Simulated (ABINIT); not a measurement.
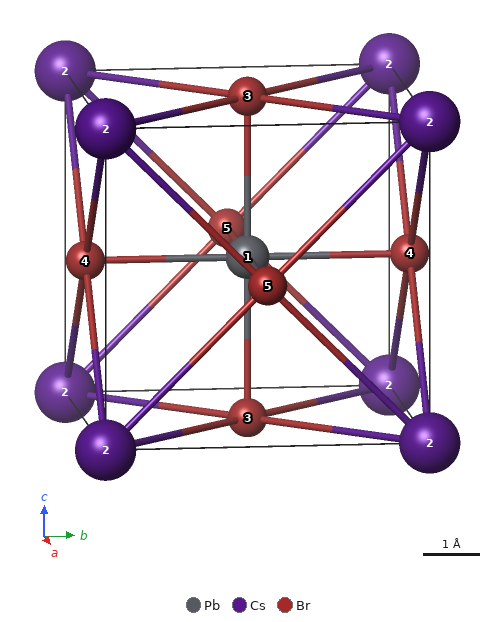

The structure as given in the input (ball-and-stick view of the cell of the calculation, seen at an oblique angle; atoms are numbered from 1 in the order of the input). An atom can appear more than once, as a periodic image.

Phonon calculation, with input and output: CsPbBr$_{3}$ (part 1 of 4)

The run: phonon calculation of CsPbBr$_{3}$ (Pm-3m, 5 atoms in the cell). Method and program: Kohn-Sham DFT of a periodic cell, PBE, PseudoDojo NC SR PBE v0.4.1 standard, no spin polarisation (ABINIT 10.8.3).

The structure derives from an entry of the Crystallography Open Database.

### Input
```
# Datasets
ndtset 3

# Pseudopotentials
pp_dirpath "./"
pseudos "Pb.upf, Cs.upf, Br.upf"

# Structure
acell 11.0926923516 11.0926923516 11.0926923516
rprim
     1.0000000000     0.0000000000     0.0000000000
     0.0000000000     1.0000000000     0.0000000000
     0.0000000000     0.0000000000     1.0000000000
ntypat 3
znucl 82 55 35
natom 5
typat 1 2 3 3 3
xred
            1/2            1/2            1/2
            0.0            0.0            0.0
            1/2            1/2            0.0
            1/2            0.0            1/2
            0.0            1/2            1/2

# Plane-wave basis
ecut 26.0

# k points
ngkpt 4 4 4
nshiftk 1
shiftk 0.5 0.5 0.5

# Exchange and correlation
ixc 11

# Bands and occupations
nband 22
occopt 1

# SCF cycle
nstep 80
diemac 6.0

# Output
prteig 0
prtebands 0
prtwf 0
prtden 0
prtpot 0

# Dataset 1: ground state
kptopt1 1
tolvrs1 1.0e-15
prtwf1 1

# Dataset 2: derivatives of the wave functions by k
iscf2 -3
rfelfd2 2
rfdir2 1 1 1
getwfk2 1
kptopt2 2
nqpt2 1
qpt2 0.0 0.0 0.0
tolwfr2 1.0e-18
prtwf2 1

# Dataset 3: response at q = 0 to electric field, atomic displacements
rfelfd3 3
rfphon3 1
rfatpol3 1 5
rfdir3 1 1 1
getwfk3 1
getddk3 2
kptopt3 2
nqpt3 1
qpt3 0.0 0.0 0.0
tolvrs3 1.0e-8
```

### File mrgddb.in
```
merged_DDB
CsPbBr3
2
runo_DS1_DDB
runo_DS3_DDB
```

### File anaddb.abi
```
ddb_filepath "merged_DDB"
output_file "anaddb.abo"
outdata_prefix "ana"
asr 2
chneut 1
dipdip 1
dieflag 1
enunit 0
nfreq 1
frmin 0.0
frmax 0.0
eivec 0
nph1l 1
qph1l 0.0 0.0 0.0 1.0
nph2l 3
qph2l
  1.0 0.0 0.0 0.0
  0.0 1.0 0.0 0.0
  0.0 0.0 1.0 0.0
```

Launch command:
```bash
mpirun --bind-to none -np 4 abinit run.abi > log 2>&1
mrgddb < mrgddb.in > mrgddb.log 2>&1
anaddb anaddb.abi > anaddb.log 2>&1
```

### The program's output
```
.Version 10.8.3 of ABINIT
 DATASET    1 : space group Pm -3 m (#221); Bravais cP (primitive cubic)
================================================================================
 Values of the parameters that define the memory need for DATASET  1.
     intxc =       0    ionmov =       0      iscf =       7    lmnmax =       8
     lnmax =       8     mgfft =      54  mpssoang =       4    mqgrid =    3001
     natom =       5  nloc_mem =       1    nspden =       1   nspinor =       1
    nsppol =       1      nsym =      48    n1xccc =    2501    ntypat =       3
    occopt =       1   xclevel =       2
       mpw =        8655          nfft =      157464          nkpt =           4
================================================================================
================================================================================

 DATASET    2 : space group Pm -3 m (#221); Bravais cP (primitive cubic)
================================================================================
 Values of the parameters that define the memory need for DATASET  2 (RF).
     intxc =       0      iscf =      -3    lmnmax =       8     lnmax =       8
     mgfft =      54  mpssoang =       4    mqgrid =    3001     natom =       5
  nloc_mem =       1    nspden =       1   nspinor =       1    nsppol =       1
      nsym =      48    n1xccc =    2501    ntypat =       3    occopt =       1
   xclevel =       2
      nfft =      157464          nkpt =          32
================================================================================
================================================================================

 DATASET    3 : space group Pm -3 m (#221); Bravais cP (primitive cubic)
================================================================================
 Values of the parameters that define the memory need for DATASET  3 (RF).
     intxc =       0      iscf =       7    lmnmax =       8     lnmax =       8
     mgfft =      54  mpssoang =       4    mqgrid =    3001     natom =       5
  nloc_mem =       1    nspden =       1   nspinor =       1    nsppol =       1
      nsym =      48    n1xccc =    2501    ntypat =       3    occopt =       1
   xclevel =       2
      nfft =      157464          nkpt =          32
================================================================================
================================================================================

--------------------------------------------------------------------------------
------------- Echo of variables that govern the present computation ------------
--------------------------------------------------------------------------------
 -outvars: echo values of preprocessed input variables --------
            acell      1.1092692352E+01  1.1092692352E+01  1.1092692352E+01 Bohr
              amu      2.07200000E+02  1.32905430E+02  7.99040000E+01
           diemac      6.00000000E+00
             ecut      2.60000000E+01 Hartree
           getddk1          0
           getddk2          0
           getddk3          2
           getwfk1          0
           getwfk2          1
           getwfk3          1
             iscf1          7
             iscf2         -3
             iscf3          7
              ixc          11
           jdtset        1    2    3
           kptopt1          1
           kptopt2          2
           kptopt3          2
         kptrlatt        4    0    0      0    4    0      0    0    4
          kptrlen      4.43707694E+01
            natom           5
            nband1         22
            nband2         22
            nband3         22
           ndtset           3
            ngfft          54      54      54
             nkpt1          4
             nkpt2         32
             nkpt3         32
             nqpt1          0
             nqpt2          1
             nqpt3          1
            nstep          80
             nsym          48
           ntypat           3
        optdriver1          0
        optdriver2          1
        optdriver3          1
           prtden           0
        prtebands           0
           prteig           0
            prtwf1          1
            prtwf2          1
            prtwf3          0
           rfelfd1          0
           rfelfd2          2
           rfelfd3          3
           rfphon1          0
           rfphon2          0
           rfphon3          1
           shiftk      5.00000000E-01  5.00000000E-01  5.00000000E-01
          spgroup         221
           tolvrs1     1.00000000E-15
           tolvrs2     0.00000000E+00
           tolvrs3     1.00000000E-08
           tolwfr1     0.00000000E+00
           tolwfr2     1.00000000E-18
           tolwfr3     0.00000000E+00
            typat      1  2  3  3  3
           xangst      2.9349999980E+00  2.9349999980E+00  2.9349999980E+00
                       0.0000000000E+00  0.0000000000E+00  0.0000000000E+00
                       2.9349999980E+00  2.9349999980E+00  0.0000000000E+00
                       2.9349999980E+00  0.0000000000E+00  2.9349999980E+00
                       0.0000000000E+00  2.9349999980E+00  2.9349999980E+00
            xcart      5.5463461758E+00  5.5463461758E+00  5.5463461758E+00
                       0.0000000000E+00  0.0000000000E+00  0.0000000000E+00
                       5.5463461758E+00  5.5463461758E+00  0.0000000000E+00
                       5.5463461758E+00  0.0000000000E+00  5.5463461758E+00
                       0.0000000000E+00  5.5463461758E+00  5.5463461758E+00
             xred      5.0000000000E-01  5.0000000000E-01  5.0000000000E-01
                       0.0000000000E+00  0.0000000000E+00  0.0000000000E+00
                       5.0000000000E-01  5.0000000000E-01  0.0000000000E+00
                       5.0000000000E-01  0.0000000000E+00  5.0000000000E-01
                       0.0000000000E+00  5.0000000000E-01  5.0000000000E-01
            znucl       82.00000   55.00000   35.00000

================================================================================

 chkinp: Checking input parameters for consistency, jdtset=   1.

 chkinp: Checking input parameters for consistency, jdtset=   2.

 chkinp: Checking input parameters for consistency, jdtset=   3.

================================================================================
== DATASET  1 ==================================================================

--- !DatasetInfo
iteration_state: {dtset: 1, }
dimensions: {natom: 5, nkpt: 4, mband: 22, nsppol: 1, nspinor: 1, nspden: 1, mpw: 8655, }
cutoff_energies: {ecut:  26.0, pawecutdg:  -1.0, }
electrons: {nelect:   4.40000000E+01, charge:   0.00000000E+00, occopt:   1.00000000E+00, tsmear:   1.00000000E-02, }
meta: {optdriver: 0, ionmov: 0, optcell: 0, iscf: 7, paral_kgb: 0, }
...

 Exchange-correlation functional for the present dataset will be:
  GGA: Perdew-Burke-Ernzerhof functional - ixc=11
  J.P.Perdew, K.Burke, M.Ernzerhof, PRL 77, 3865 (1996)

 Real(R)+Recip(G) space primitive vectors, cartesian coordinates (Bohr,Bohr^-1):
 R(1)= 11.0926924  0.0000000  0.0000000  G(1)=  0.0901494  0.0000000  0.0000000
 R(2)=  0.0000000 11.0926924  0.0000000  G(2)=  0.0000000  0.0901494  0.0000000
 R(3)=  0.0000000  0.0000000 11.0926924  G(3)=  0.0000000  0.0000000  0.0901494
 Unit cell volume ucvol=  1.3649317E+03 bohr^3
 Angles (23,13,12)=  9.00000000E+01  9.00000000E+01  9.00000000E+01 degrees

 getcut: wavevector=  0.0000  0.0000  0.0000  ngfft=  54  54  54
         ecut(hartree)=     26.000   => boxcut(ratio)=   2.12083

--- Pseudopotential description ------------------------------------------------
- pspini: atom type   1  psp file is ./Pb.upf
  82.00000  14.00000  171031                  znucl, zion, pspdat
12 -101130 2 -1 1678                          pspcod,pspxc,lmax,lloc,mmax
     nproj     2     2     2     0

- pspini: atom type   2  psp file is ./Cs.upf
  55.00000   9.00000  171031                  znucl, zion, pspdat
12 -101130 3 -1 2414                          pspcod,pspxc,lmax,lloc,mmax
     nproj     2     2     2     2

- pspini: atom type   3  psp file is ./Br.upf
  35.00000   7.00000  171031                  znucl, zion, pspdat
12 -101130 2 -1 1098                          pspcod,pspxc,lmax,lloc,mmax
     nproj     2     2     2     0

   4.50029385E+03                                ecore*ucvol(ha*bohr**3)
--------------------------------------------------------------------------------

================================================================================

--- !BeginCycle
iteration_state: {dtset: 1, }
solver: {iscf: 7, nstep: 80, nline: 4, wfoptalg: 0, }
tolerances: {tolvrs: 1.00E-15, }
...

     iter   Etot(hartree)      deltaE(h)  residm     vres2
 ETOT  1  -139.65461955594    -1.397E+02 3.037E-01 4.771E+02
 ETOT  2  -141.16618792386    -1.512E+00 1.614E-04 2.707E+02
 ETOT  3  -141.19385011805    -2.766E-02 9.401E-05 7.263E+01
 ETOT  4  -141.19750966885    -3.660E-03 1.408E-05 1.555E+01
 ETOT  5  -141.19861071969    -1.101E-03 1.072E-05 7.114E-01
 ETOT  6  -141.19864274618    -3.203E-05 3.009E-07 1.080E-02
 ETOT  7  -141.19864293973    -1.936E-07 3.548E-08 1.089E-02
 ETOT  8  -141.19864384443    -9.047E-07 5.986E-09 1.895E-04
 ETOT  9  -141.19864388024    -3.581E-08 1.402E-09 4.226E-05
 ETOT 10  -141.19864388718    -6.938E-09 1.167E-10 3.178E-06
 ETOT 11  -141.19864388810    -9.185E-10 2.936E-11 4.235E-08
 ETOT 12  -141.19864388817    -7.353E-11 3.655E-12 7.066E-08
 ETOT 13  -141.19864388821    -3.584E-11 6.312E-13 5.358E-10
 ETOT 14  -141.19864388820     9.351E-12 1.067E-13 9.493E-10
 ETOT 15  -141.19864388819     3.723E-12 1.311E-14 1.925E-11
 ETOT 16  -141.19864388820    -6.423E-12 2.645E-15 9.777E-12
 ETOT 17  -141.19864388820    -4.007E-12 2.628E-16 6.942E-13
 ETOT 18  -141.19864388820     4.547E-12 3.952E-17 5.186E-14
 ETOT 19  -141.19864388820     1.080E-12 4.973E-18 8.461E-14
 ETOT 20  -141.19864388820    -5.684E-12 8.420E-19 3.104E-14
 ETOT 21  -141.19864388820     6.821E-12 1.249E-19 1.615E-14
 ETOT 22  -141.19864388820    -2.785E-12 1.644E-20 2.817E-15
 ETOT 23  -141.19864388821    -1.398E-11 7.719E-21 3.813E-17

 At SCF step   23       vres2   =  3.81E-17 < tolvrs=  1.00E-15 =>converged.

 Cartesian components of stress tensor (hartree/bohr^3)
  sigma(1 1)= -4.52840072E-05  sigma(3 2)=  0.00000000E+00
  sigma(2 2)= -4.52840072E-05  sigma(3 1)=  0.00000000E+00
  sigma(3 3)= -4.52840072E-05  sigma(2 1)=  0.00000000E+00

--- !ResultsGS
iteration_state: {dtset: 1, }
comment   : Summary of ground state results
lattice_vectors:
- [ 11.0926924,   0.0000000,   0.0000000, ]
- [  0.0000000,  11.0926924,   0.0000000, ]
- [  0.0000000,   0.0000000,  11.0926924, ]
lattice_lengths: [  11.09269,   11.09269,   11.09269, ]
lattice_angles: [ 90.000,  90.000,  90.000, ] # degrees, (23, 13, 12)
lattice_volume:   1.3649317E+03
convergence: {deltae: -1.398E-11, res2:  3.813E-17, residm:  7.719E-21, diffor: null, }
etotal    :  -1.41198644E+02
entropy   :   0.00000000E+00
fermie    :   3.62334948E-02
cartesian_stress_tensor: # hartree/bohr^3
- [ -4.52840072E-05,   0.00000000E+00,   0.00000000E+00, ]
- [  0.00000000E+00,  -4.52840072E-05,   0.00000000E+00, ]
- [  0.00000000E+00,   0.00000000E+00,  -4.52840072E-05, ]
pressure_GPa:   1.3323E+00
xred      :
- [  5.0000E-01,   5.0000E-01,   5.0000E-01, Pb]
- [  0.0000E+00,   0.0000E+00,   0.0000E+00, Cs]
- [  5.0000E-01,   5.0000E-01,   0.0000E+00, Br]
- [  5.0000E-01,   0.0000E+00,   5.0000E-01, Br]
- [  0.0000E+00,   5.0000E-01,   5.0000E-01, Br]
cartesian_forces: # hartree/bohr
- [ -0.00000000E+00,  -0.00000000E+00,  -0.00000000E+00, ]
- [ -0.00000000E+00,  -0.00000000E+00,  -0.00000000E+00, ]
- [ -0.00000000E+00,  -0.00000000E+00,  -0.00000000E+00, ]
- [ -0.00000000E+00,  -0.00000000E+00,  -0.00000000E+00, ]
- [ -0.00000000E+00,  -0.00000000E+00,  -0.00000000E+00, ]
force_length_stats: {min:   0.00000000E+00, max:   0.00000000E+00, mean:   0.00000000E+00, }
...

 Integrated electronic density in atomic spheres:
 ------------------------------------------------
 Atom  Sphere_radius  Integrated_density
    1        2.00000         10.07986051
    2        2.00000          4.49106558
    3        2.00000          4.23666434
    4        2.00000          4.23666434
    5        2.00000          4.23666434
================================================================================

 ----iterations are completed or convergence reached----

 Mean square residual over all n,k,spin=   17.541E-22; max=  77.192E-22
 reduced coordinates (array xred) for    5 atoms
       0.500000000000      0.500000000000      0.500000000000
       0.000000000000      0.000000000000      0.000000000000
       0.500000000000      0.500000000000      0.000000000000
       0.500000000000      0.000000000000      0.500000000000
       0.000000000000      0.500000000000      0.500000000000
 rms dE/dt=  0.0000E+00; max dE/dt=  0.0000E+00; dE/dt below (all hartree)
    1       0.000000000000      0.000000000000      0.000000000000
    2       0.000000000000      0.000000000000      0.000000000000
    3       0.000000000000      0.000000000000      0.000000000000
    4       0.000000000000      0.000000000000      0.000000000000
    5       0.000000000000      0.000000000000      0.000000000000

 cartesian coordinates (angstrom) at end:
    1      2.93499999802123     2.93499999802123     2.93499999802123
    2      0.00000000000000     0.00000000000000     0.00000000000000
    3      2.93499999802123     2.93499999802123     0.00000000000000
    4      2.93499999802123     0.00000000000000     2.93499999802123
    5      0.00000000000000     2.93499999802123     2.93499999802123

 cartesian forces (hartree/bohr) at end:
    1     -0.00000000000000    -0.00000000000000    -0.00000000000000
    2     -0.00000000000000    -0.00000000000000    -0.00000000000000
    3     -0.00000000000000    -0.00000000000000    -0.00000000000000
    4     -0.00000000000000    -0.00000000000000    -0.00000000000000
    5     -0.00000000000000    -0.00000000000000    -0.00000000000000
 frms,max,avg= 0.0000000E+00 0.0000000E+00   0.000E+00  0.000E+00  0.000E+00 h/b

 cartesian forces (eV/Angstrom) at end:
    1     -0.00000000000000    -0.00000000000000    -0.00000000000000
    2     -0.00000000000000    -0.00000000000000    -0.00000000000000
    3     -0.00000000000000    -0.00000000000000    -0.00000000000000
    4     -0.00000000000000    -0.00000000000000    -0.00000000000000
    5     -0.00000000000000    -0.00000000000000    -0.00000000000000
 frms,max,avg= 0.0000000E+00 0.0000000E+00   0.000E+00  0.000E+00  0.000E+00 e/A
 length scales= 11.092692351600 11.092692351600 11.092692351600 bohr
              =  5.869999996042  5.869999996042  5.869999996042 angstroms
 Fermi (or HOMO) energy (hartree) =   0.03623   Average Vxc (hartree)=  -0.28614
 Eigenvalues (hartree) for nkpt=   4  k points:
 kpt#   1, nband= 22, wtk=  0.12500, kpt=  0.1250  0.1250  0.1250 (reduced coord)
  -0.72106   -0.54991   -0.54991   -0.54439   -0.54439   -0.54439   -0.47474   -0.45178
  -0.45178   -0.23563   -0.23563   -0.23521   -0.20363   -0.08321   -0.08321   -0.07239
  -0.01590   -0.01590   -0.01094   -0.00892   -0.00643   -0.00643
 prteigrs : prtvol=0 or 1, do not print more k-points.

--- !EnergyTerms
iteration_state     : {dtset: 1, }
comment             : Components of total free energy in Hartree
kinetic             :  5.29298443528013E+01
hartree             :  3.35490820441551E+01
xc                  : -4.24714924677029E+01
Ewald energy        : -8.35218629308700E+01
psp_core            :  3.29708366137534E+00
local_psp           : -1.00307317219396E+02
non_local_psp       : -4.67398132857592E+00
total_energy        : -1.41198643888213E+02
total_energy_eV     : -3.84221083625089E+03
band_energy         : -1.19887446023396E+01
...
```

Cost: the PBE phonon run behind this took 7.1 min (wall time) on 4 MPI ranks of Arm Neoverse V2. The host was shared with other jobs, which can slow a run.
